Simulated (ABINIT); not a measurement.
Effective mass calculation of Sb$_{2}$Ru (part 1 of 3)

Sb$_{2}$Ru (Pnnm, 6 atoms in the cell), computed with Kohn-Sham DFT of a periodic cell, PBEsol, unnamed-code PAW PBE default generated set, frozen core, no spin polarisation (ABINIT 10.8.3).

The structure derives from an entry of the Crystallography Open Database.

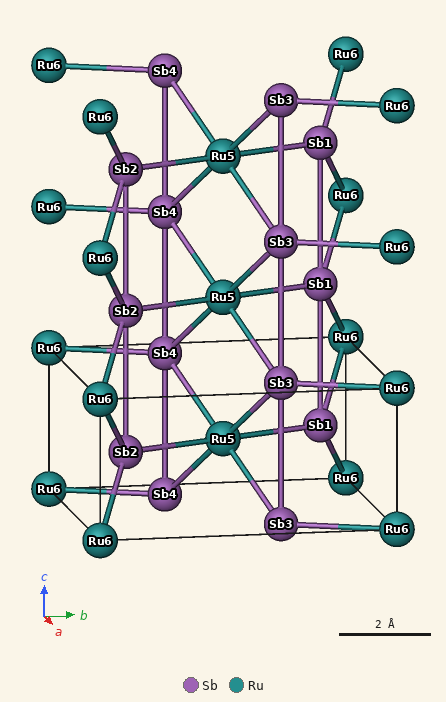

Figure 1. The input geometry (ball-and-stick view of the cell of the calculation, repeated 1 × 1 × 3, seen slightly off an axis; atoms are numbered from 1 in the order of the input). Near neighbours in the crystal (not all of them lie inside the picture): Sb has 3 Ru at 2.63 to 2.65 Å and 3 Sb at 2.86 to 3.18 Å; Ru has 6 Sb at 2.63 to 2.65 Å.

Input:
```
# Datasets
ndtset 3

# Pseudopotentials
pp_dirpath "./"
pseudos "Sb.GGA_PBE-dft.xml, Ru.GGA_PBE-dft.xml"

# Structure
acell 11.2465160581 12.6125990736 6.0074393502
rprim
     1.0000000000     0.0000000000     0.0000000000
     0.0000000000     1.0000000000     0.0000000000
     0.0000000000     0.0000000000     1.0000000000
ntypat 2
znucl 51 44
natom 6
typat 1 1 1 1 2 2
chkprim 0
chksymtnons 0
tolsym 1.0e-6
xred
   0.3188000000   0.8590000000            1/2
   0.6812000000   0.1410000000            1/2
   0.8188000000   0.6410000000            0.0
   0.1812000000   0.3590000000            0.0
            1/2            1/2            1/2
            0.0            0.0            0.0

# Plane-wave basis
ecut 14.0
pawecutdg 28.0
pawxcdev 0
pawovlp 30

# Exchange and correlation
ixc -116133

# Bands and occupations
occopt 1

# SCF cycle
nstep 80
diemac 6.0

# Output
iomode 3
prteig 0
prtebands 0

# Dataset 1: ground state
kptopt1 1
ngkpt1 4 3 6
nshiftk1 1
shiftk1 0.0 0.0 0.0
nband1 46
tolvrs1 1.0e-11
prtden1 1
prtwf1 0

# Datasets 2 and 3: the band edges
kptopt2 0
nkpt2 2
kpt2
  0.0 1/3 1/6
  0.0 0.0 1/3
istwfk2 2*1
nband2 52
getden2 1
kptopt3 0
nkpt3 2
kpt3
  0.0 1/3 1/6
  0.0 0.0 1/3
istwfk3 2*1
nband3 52
getden3 1

# Dataset 2: bands at fixed density
iscf2 -2
nbdbuf2 2
tolwfr2 1.0e-20
nstep2 200

# Dataset 3: effective masses
iscf3 -3
getwfk3 2
rfelfd3 2
rfdir3 1 1 1
nqpt3 1
qpt3 0.0 0.0 0.0
tolwfr3 1.0e-20
nbdbuf3 2
nstep3 200
efmas3 1
efmas_bands3 46 46 47 47
efmas_calc_dirs3 1
efmas_n_dirs3 5
efmas_dirs3
  1 0 0
  0 1 0
  0 0 1
  1 1 0
  1 1 1
efmas_ntheta3 100
prtwf3 0
prtden3 0
prtpot3 0
```

Hardware: 1 thread of Arm Neoverse V2, 24 GiB of memory available, shared host.

Launch command:
```bash
abinit run.abi > log 2>&1
```

Log:
```
.Version 10.8.3 of ABINIT
 DATASET    1 : space group Pn n m (# 58); Bravais oP (primitive ortho.)
================================================================================
 Values of the parameters that define the memory need for DATASET  1.
     intxc =       0    ionmov =       0      iscf =      17    lmnmax =      32
     lnmax =       8     mgfft =      45  mpssoang =       4    mqgrid =    3005
     natom =       6  nloc_mem =       2    nspden =       1   nspinor =       1
    nsppol =       1      nsym =       8    n1xccc =       1    ntypat =       2
    occopt =       1   xclevel =       2
       mpw =        2160          nfft =       43200          nkpt =          24
 PAW method is used; the additional fine FFT grid is defined by:
   mgfftf=        64    nfftf =    103680
================================================================================
================================================================================

 DATASET    2 : space group Pn n m (# 58); Bravais oP (primitive ortho.)
================================================================================
 Values of the parameters that define the memory need for DATASET  2.
     intxc =       0    ionmov =       0      iscf =      -2    lmnmax =      32
     lnmax =       8     mgfft =      45  mpssoang =       4    mqgrid =    3005
     natom =       6  nloc_mem =       2    nspden =       1   nspinor =       1
    nsppol =       1      nsym =       8    n1xccc =       1    ntypat =       2
    occopt =       1   xclevel =       2
       mpw =        2134          nfft =       43200          nkpt =           2
 PAW method is used; the additional fine FFT grid is defined by:
   mgfftf=        64    nfftf =    103680
================================================================================
================================================================================

 DATASET    3 : space group Pn n m (# 58); Bravais oP (primitive ortho.)
================================================================================
 Values of the parameters that define the memory need for DATASET  3 (RF).
     intxc =       0      iscf =      -3    lmnmax =      32     lnmax =       8
     mgfft =      45  mpssoang =       4    mqgrid =    3001     natom =       6
  nloc_mem =       2    nspden =       1   nspinor =       1    nsppol =       1
      nsym =       8    n1xccc =       1    ntypat =       2    occopt =       1
   xclevel =       2
      nfft =       43200          nkpt =           2
================================================================================
================================================================================

--------------------------------------------------------------------------------
------------- Echo of variables that govern the present computation ------------
--------------------------------------------------------------------------------
 -outvars: echo values of preprocessed input variables --------
            acell      1.1246516058E+01  1.2612599074E+01  6.0074393502E+00 Bohr
              amu      1.21753000E+02  1.01070000E+02
          chkprim           0
      chksymtnons           0
           diemac      6.00000000E+00
             ecut      1.40000000E+01 Hartree
           getden1          0
           getden2          1
           getden3          1
           getwfk1          0
           getwfk2          0
           getwfk3          2
             iscf1         17
             iscf2         -2
             iscf3         -3
              ixc     -116133
           jdtset        1    2    3
           kptopt1          1
           kptopt2          0
           kptopt3          0
         kptrlatt        4    0    0      0    3    0      0    0    6
          kptrlen1     3.60446361E+01
          kptrlen2     3.00000000E+01
          kptrlen3     3.00000000E+01
            natom           6
            nband1         46
            nband2         52
            nband3         52
           nbdbuf1          0
           nbdbuf2          2
           nbdbuf3          2
           ndtset           3
            ngfft          40      45      24
          ngfftdg          54      64      30
             nkpt1         24
             nkpt2          2
             nkpt3          2
             nqpt1          0
             nqpt2          0
             nqpt3          1
            nstep1         80
            nstep2        200
            nstep3        200
             nsym           8
           ntypat           2
        optdriver1          0
        optdriver2          0
        optdriver3          1
        pawecutdg      2.80000000E+01 Hartree
          pawovlp      3.0000000000E+01
         pawxcdev           0
           prtden1          1
           prtden2          1
           prtden3          0
        prtebands           0
           prteig           0
            prtwf1          0
            prtwf2          1
            prtwf3          0
           rfelfd1          0
           rfelfd2          0
           rfelfd3          2
           shiftk1     0.00000000E+00  0.00000000E+00  0.00000000E+00
           shiftk2     5.00000000E-01  5.00000000E-01  5.00000000E-01
           shiftk3     5.00000000E-01  5.00000000E-01  5.00000000E-01
          spgroup          58
           tolsym      1.00000000E-06
           tolvrs1     1.00000000E-11
           tolvrs2     0.00000000E+00
           tolvrs3     0.00000000E+00
           tolwfr1     0.00000000E+00
           tolwfr2     1.00000000E-20
           tolwfr3     1.00000000E-20
            typat      1  1  1  1  2  2
           useylm           1
           xangst      1.8973063187E+00  5.7332236961E+00  1.5894999989E+00
                       4.0540936773E+00  9.4107629936E-01  1.5894999989E+00
                       4.8730063167E+00  4.2782262971E+00  0.0000000000E+00
                       1.0783936793E+00  2.3960736984E+00  0.0000000000E+00
                       2.9756999980E+00  3.3371499977E+00  1.5894999989E+00
                       0.0000000000E+00  0.0000000000E+00  0.0000000000E+00
            xcart      3.5853893193E+00  1.0834222604E+01  3.0037196751E+00
                       7.6611267388E+00  1.7783764694E+00  3.0037196751E+00
                       9.2086473484E+00  8.0846760062E+00  0.0000000000E+00
                       2.0378687097E+00  4.5279230674E+00  0.0000000000E+00
                       5.6232580290E+00  6.3062995368E+00  3.0037196751E+00
                       0.0000000000E+00  0.0000000000E+00  0.0000000000E+00
             xred      3.1880000000E-01  8.5900000000E-01  5.0000000000E-01
                       6.8120000000E-01  1.4100000000E-01  5.0000000000E-01
                       8.1880000000E-01  6.4100000000E-01  0.0000000000E+00
                       1.8120000000E-01  3.5900000000E-01  0.0000000000E+00
                       5.0000000000E-01  5.0000000000E-01  5.0000000000E-01
                       0.0000000000E+00  0.0000000000E+00  0.0000000000E+00
            znucl       51.00000   44.00000

================================================================================

 chkinp: Checking input parameters for consistency, jdtset=   1.

 chkinp: Checking input parameters for consistency, jdtset=   2.

 chkinp: Checking input parameters for consistency, jdtset=   3.

================================================================================
== DATASET  1 ==================================================================

--- !DatasetInfo
iteration_state: {dtset: 1, }
dimensions: {natom: 6, nkpt: 24, mband: 46, nsppol: 1, nspinor: 1, nspden: 1, mpw: 2160, }
cutoff_energies: {ecut:  14.0, pawecutdg:  28.0, }
electrons: {nelect:   9.20000000E+01, charge:   0.00000000E+00, occopt:   1.00000000E+00, tsmear:   1.00000000E-02, }
meta: {optdriver: 0, ionmov: 0, optcell: 0, iscf: 17, paral_kgb: 0, }
...

 Real(R)+Recip(G) space primitive vectors, cartesian coordinates (Bohr,Bohr^-1):
 R(1)= 11.2465161  0.0000000  0.0000000  G(1)=  0.0889164  0.0000000  0.0000000
 R(2)=  0.0000000 12.6125991  0.0000000  G(2)=  0.0000000  0.0792858  0.0000000
 R(3)=  0.0000000  0.0000000  6.0074394  G(3)=  0.0000000  0.0000000  0.1664603
 Unit cell volume ucvol=  8.5214204E+02 bohr^3
 Angles (23,13,12)=  9.00000000E+01  9.00000000E+01  9.00000000E+01 degrees

 Coarse grid specifications (used for wave-functions):

 getcut: wavevector=  0.0000  0.0000  0.0000  ngfft=  40  45  24
         ecut(hartree)=     14.000   => boxcut(ratio)=   2.07119

 Fine grid specifications (used for densities):

 getcut: wavevector=  0.0000  0.0000  0.0000  ngfft=  54  64  30
         ecut(hartree)=     28.000   => boxcut(ratio)=   2.01573

--- Pseudopotential description ------------------------------------------------
- pspini: atom type   1  psp file is ./Sb.GGA_PBE-dft.xml
 Pseudopotential format is: paw10
 basis_size (lnmax)=  8 (lmn_size= 32), orbitals=   0   0   1   1   2   2   3   3
 Spheres core radius: rc_sph= 2.63805767
 Shapefunction is NUMERIC type: directly read from atomic data file
 Radius for shape functions =  2.63805767
 Compensation charge density is not taken into account in XC energy/potential

- pspini: atom type   2  psp file is ./Ru.GGA_PBE-dft.xml
 Pseudopotential format is: paw10
 basis_size (lnmax)=  8 (lmn_size= 26), orbitals=   0   0   0   1   1   2   2   3
 Spheres core radius: rc_sph= 2.63805767
 Shapefunction is NUMERIC type: directly read from atomic data file
 Radius for shape functions =  2.63805767
 Compensation charge density is not taken into account in XC energy/potential

   2.25485108E+04                                ecore*ucvol(ha*bohr**3)
--------------------------------------------------------------------------------

================================================================================

--- !BeginCycle
iteration_state: {dtset: 1, }
solver: {iscf: 17, nstep: 80, nline: 4, wfoptalg: 10, }
tolerances: {tolvrs: 1.00E-11, }
...

     iter   Etot(hartree)      deltaE(h)  residm     nres2
 ETOT  1  -520.30784779096    -5.203E+02 4.054E-01 1.250E+01
 ETOT  2  -522.08538003789    -1.778E+00 4.675E-02 4.931E+01
 ETOT  3  -521.78420960407     3.012E-01 2.862E-02 3.167E+00
 ETOT  4  -521.80522111108    -2.101E-02 2.277E-02 1.224E+00
 ETOT  5  -521.81418386515    -8.963E-03 3.242E-03 1.311E+00
 ETOT  6  -521.81553711426    -1.353E-03 5.414E-03 1.233E+00
 ETOT  7  -521.82260057790    -7.063E-03 2.038E-03 2.359E+00
 ETOT  8  -521.82149811038     1.102E-03 7.840E-04 2.066E+00
 ETOT  9  -521.82230655055    -8.084E-04 2.217E-04 2.131E+00
 ETOT 10  -521.82184983064     4.567E-04 9.351E-05 2.034E+00
 ETOT 11  -521.82199629010    -1.465E-04 2.550E-05 2.068E+00
 ETOT 12  -521.82172971121     2.666E-04 1.375E-05 2.013E+00
 ETOT 13  -521.81766525256     4.064E-03 2.514E-05 1.071E+00
 ETOT 14  -521.81207257571     5.593E-03 2.251E-04 2.130E-02
 ETOT 15  -521.81237992429    -3.073E-04 3.583E-05 6.378E-03
 ETOT 16  -521.81240002554    -2.010E-05 1.604E-05 7.768E-04
 ETOT 17  -521.81240832272    -8.297E-06 6.737E-06 2.583E-04
 ETOT 18  -521.81241106152    -2.739E-06 2.320E-06 4.779E-05
 ETOT 19  -521.81241214960    -1.088E-06 1.054E-06 1.848E-05
 ETOT 20  -521.81241246109    -3.115E-07 3.836E-07 3.765E-06
 ETOT 21  -521.81241259215    -1.311E-07 1.521E-07 6.522E-07
 ETOT 22  -521.81241264420    -5.206E-08 5.683E-08 1.506E-07
 ETOT 23  -521.81241266452    -2.031E-08 2.389E-08 4.823E-08
 ETOT 24  -521.81241267279    -8.274E-09 9.056E-09 1.358E-08
 ETOT 25  -521.81241267617    -3.378E-09 3.632E-09 1.121E-08
 ETOT 26  -521.81241267761    -1.438E-09 1.621E-09 2.924E-09
 ETOT 27  -521.81241267823    -6.221E-10 5.953E-10 1.114E-09
 ETOT 28  -521.81241267850    -2.668E-10 2.689E-10 1.106E-09
 ETOT 29  -521.81241267861    -1.149E-10 8.935E-11 5.859E-10
 ETOT 30  -521.81241267867    -6.446E-11 4.063E-11 3.397E-09
 ETOT 31  -521.81241267869    -1.262E-11 2.109E-11 7.425E-10
 ETOT 32  -521.81241267870    -1.069E-11 1.112E-11 2.179E-10
 ETOT 33  -521.81241267870    -3.070E-12 5.811E-12 8.272E-11
 ETOT 34  -521.81241267870    -3.297E-12 3.144E-12 1.891E-11
 ETOT 35  -521.81241267871    -3.411E-12 1.577E-12 1.036E-10
 ETOT 36  -521.81241267871     1.137E-12 8.251E-13 6.406E-12

 At SCF step   36       nres2   =  6.41E-12 < tolvrs=  1.00E-11 =>converged.

 Cartesian components of stress tensor (hartree/bohr^3)
  sigma(1 1)= -6.01595737E-06  sigma(3 2)=  0.00000000E+00
  sigma(2 2)=  2.15278585E-05  sigma(3 1)=  0.00000000E+00
  sigma(3 3)=  1.16295096E-05  sigma(2 1)=  0.00000000E+00
```

Run time: the ABINIT run behind this (6 atoms in its input) took 12 min (wall time) on one thread of Arm Neoverse V2. The machine was shared with other jobs.
